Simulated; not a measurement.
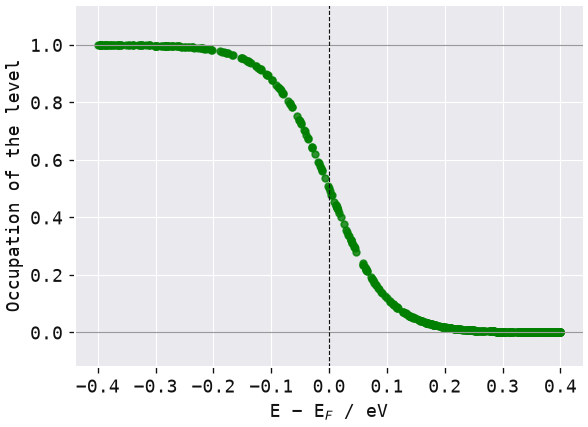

Occupations of the one-electron levels of the k mesh against their energy, from a run on Nd, space group Fm-3m (No. 225), 1 atom in the cell, with the program.

Q: Which smearing scheme was used (Fermi-Dirac, Gaussian, Methfessel-Paxton or cold), and about what width?

A: Fermi-Dirac smearing with a width of 0.05 eV. The occupations stay between 0 and 1 and have long exponential tails; the slope at the Fermi level is 1/(4 × width).

Run time: the run behind this took 97 s of wall time on one thread (processor not recorded). The program was a development build.
